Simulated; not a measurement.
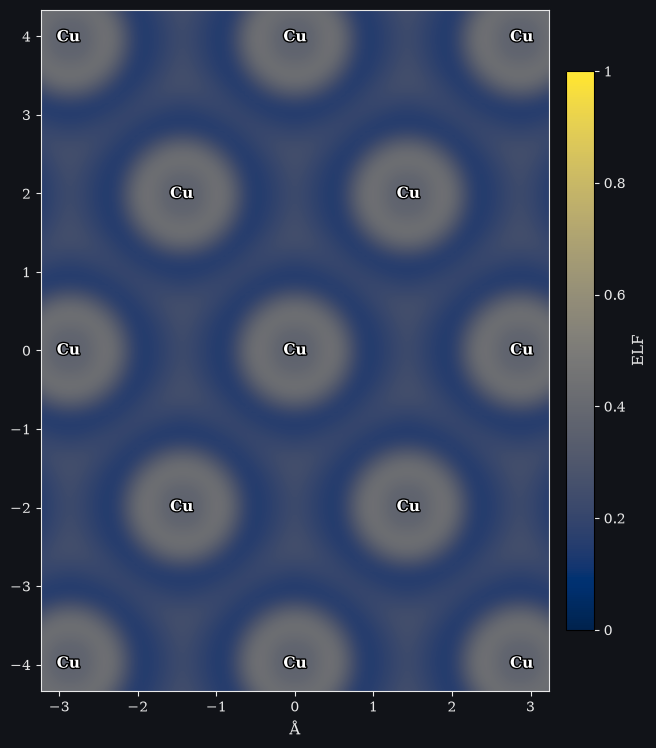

*Cu. ELF on the (011) plane of the conventional cell.*

Space group I4/mmm; a structure from a database of computed crystals, not necessarily the ambient phase; computed pressure about −4 GPa in this cell.

The calculation used an electronic-structure code, the program Kohn-Sham DFT of a periodic cell, PBEsol with D4, DFT+U, built-in PAW earlier set.

```
Cu
1.0
     2.88559    0.00000    0.00000
     0.00000    2.88559    0.00000
     0.00000    0.00000    2.75216
Cu
2
Direct
  0.00000 0.00000 0.00000
  0.50000 0.50000 0.50000
```

Q: Interpret the plot.

A: The plane passes through Cu nuclei.
Cu–Cu (2.46 Å): the ELF is about 0.20 at the midpoint; no localised pair shows between them.

The PBEsol+D4+U single point behind this took 3.2 s of wall time on 2 threads of Arm Neoverse V1, with a peak memory of 0.35 GiB. The host was shared, and the program was a development build.
